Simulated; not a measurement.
System: MnI2 (model structure).

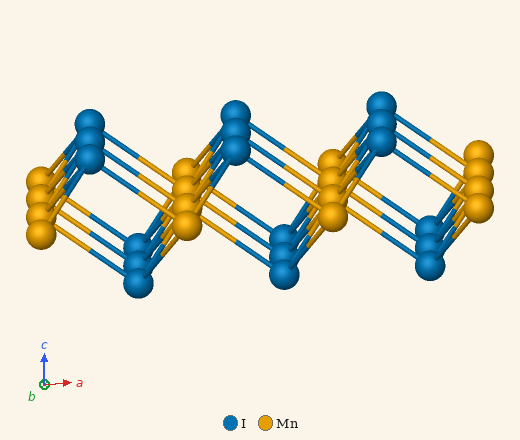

The structure (iodine blue, manganese orange). 3×3×1 cells are drawn. Some periodic images of atoms are drawn too.

The cell holds 3 atoms: 2 I and 1 Mn. Its edges and angles: a = 4.220 Å, b = 4.220 Å, c = 18.350 Å, α = 90.0°, β = 90.0°, γ = 60.0°. All Br replaced by I in a single layer of MnBr2. Vacuum lies along c.

```xyz
3
Lattice="4.2203 0.0000 0.0000 2.1101 3.6549 0.0000 0.0000 0.0000 18.3500" Properties=species:S:1:pos:R:3
I     4.2203    2.4366    7.5010
I     2.1101    1.2183   10.8490
Mn    0.0000    0.0000    9.1750
```

Method: DFT, PBE+U, plane-wave PAW, default files, with spin-orbit coupling, independent-particle optical response without local fields. Settings: response mesh 15×15×1, line width 0.1 eV, cutoff 420 eV, Gaussian occupations, smearing width 0.02 eV, spin orbit on, geometry relaxed, non-collinear spin, starting moments 0 0 4 μB. The run is spin-polarised. Values taken over the cell's volume include its vacuum. Excitons and phonon-assisted transitions are missing, and so are local fields.

**Question.** Give the absorbance of the free sheet against photon energy at this level of theory.

Light drives vertical transitions, so the absorption sets in only above the least direct gap, 2.89 eV, apart from the broadening. The most distinct maxima of the absorbance of the free sheet, E ∥ x or y lie at 5.20 and 6.60 eV, the highest at 6.6 eV. It passes 3 % of its top at 3.25 eV.

The absorbance of the free sheet, E ∥ x or y has structure finer than the step of the table below, so its rows give means over 0.5 eV, whole bins alone (the curve runs from 0 to 15 eV). Peaks (eV: height): 5.20: 15.7, 6.60: 16.5.

Table of absorbance of the free sheet, E ∥ x or y by photon energy; means over each step:

| photon energy (eV) | absorbance of the free sheet, E ∥ x or y (%) |
| --- | --- |
| 2.5 | 0 |
| 3.0 | 0.0646 |
| 3.5 | 2.63 |
| 4.0 | 5.42 |
| 4.5 | 10.1 |
| 5.0 | 13.0 |
| 5.5 | 12.7 |
| 6.0 | 11.9 |
| 6.5 | 15.0 |
| 7.0 | 12.0 |
| 7.5 | 11.9 |
| 8.0 | 11.8 |
| 8.5 | 11.8 |
| 9.0 | 10.9 |
| 9.5 | 8.41 |
| 10.0 | 7.87 |
| 10.5 | 7.48 |
| 11.0 | 6.91 |
| 11.5 | 5.51 |
| 12.0 | 4.68 |
| 12.5 | 4.09 |
| 13.0 | 3.69 |
| 13.5 | 3.50 |
| 14.0 | 3.38 |
| 14.5 | 3.08 |

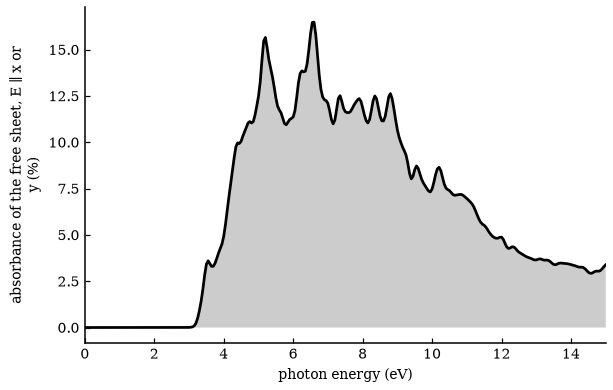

Absorbance of the free sheet, E ∥ x or y, plotted against photon energy.

Measured cost: 7 min on 4 threads of Intel Xeon Platinum 8259CL at 2.50GHz (Skylake/Cascade Lake), shared host (SCF and optical response, PBE+U, spin-orbit, MnI2, 3 atoms, k-mesh 7×7×1, cutoff 420 eV, dense mesh 15×15×1).

[Logs are printed without paths, hosts, clocks, repeated set-up lines and the standing remarks that a program may print on its own settings, such as how far it seeks lower states.]

[Hosts, paths, dates, database ids (printed as entryN), source tags and the programs' standing remarks are cut or masked in the printed files.]
